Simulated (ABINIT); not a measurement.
# Bands of TlBr along high-symmetry lines

TlBr (space group Pm3̄m, No. 221), with a = 3.980 Å. The plot shows bands calculated in ABINIT with the PBE functional (a plane-wave cutoff of 925 eV). Dots are the computed points. Zero is the top of the valence band.

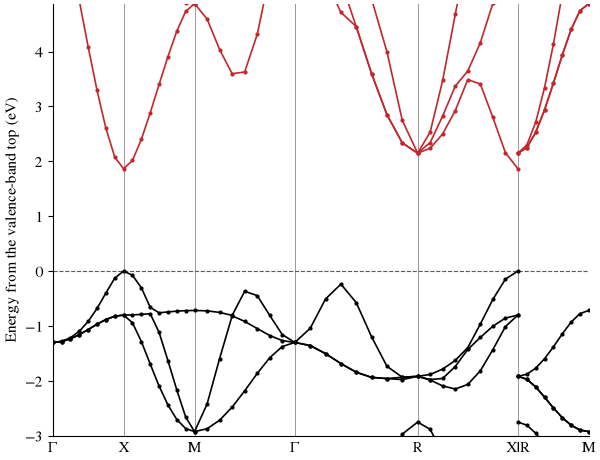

Both band edges lie at X on this path. The gap is 1.86 eV and direct on this path, to within 0.01 eV. Gaps from PBE tend to fall short of measured ones, often by a third or more. Spin–orbit coupling is left out; with Tl in the crystal it would split and shift some of these bands, gaps included.

Wall times in the study that this comes from, which may hold more runs than are used here (ABINIT, PBE, TlBr, 2 atoms, cutoff 34 Ha), all on 8 MPI ranks of Intel Xeon Platinum 8259CL at 2.50GHz (Skylake/Cascade Lake), shared host:

| run | k-mesh | wall time |
| --- | --- | --- |
| SCF | 6×6×6 | 19 s |
| bands | – | 21 s |

Each time is that of one step. Some steps read the files of earlier runs, which need not all be listed here.
